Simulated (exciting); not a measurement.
# The Ti K edge of TiO₂, electron and core hole interacting

Anatase (TiO₂), tetragonal, space group I4₁/amd (No. 141), with a = 3.784 Å and c = 9.515 Å. The absorbing Ti atom has six O at 1.93 to 1.98 Å as nearest neighbours. The all-electron program exciting solved the Bethe–Salpeter equation for the Ti K edge on PBEsol bands, with 35 empty bands on 3 × 3 × 5 k-points and a Lorentzian half width of 0.47 eV. The legend names which part of the interaction between the excited electron and the core hole is kept.

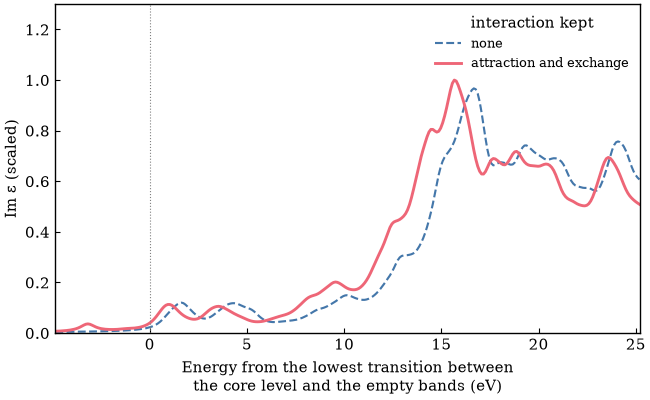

In the range drawn the curve without any interaction is highest at 16.7 eV, the one with the full interaction at 15.7 eV. The small maximum at −3.2 eV lies under the onset: there the electron is bound to the core hole. On 45 k-points such energies aren't converged. Fine structure above the first lines is partly a ripple of the mesh. Quadrupole transitions into the 3d states, which add to the pre-edge, are left out.

Values given without a source come from calculations.

Wall times in the study that this comes from, which may hold more runs than are used here (exciting, PBEsol, LAPW, TiO2, 6 atoms, k-mesh 3×3×5), on shared hosts:

| run | empty bands | hardware | runs | wall time |
| --- | --- | --- | --- | --- |
| SCF | – | 4 MPI ranks of Arm Neoverse V1 | 2 | 92 s to 1.7 min each |
| core-level BSE | 35 | 4 MPI ranks of Arm Neoverse V1 | 1 | 47 min |
| independent-particle core spectrum, from stored matrix elements | 35 | 4 threads of Arm Neoverse V1 | 1 | 1.5 s |

Each time is that of one step. Some steps read the files of earlier runs, which need not all be listed here.
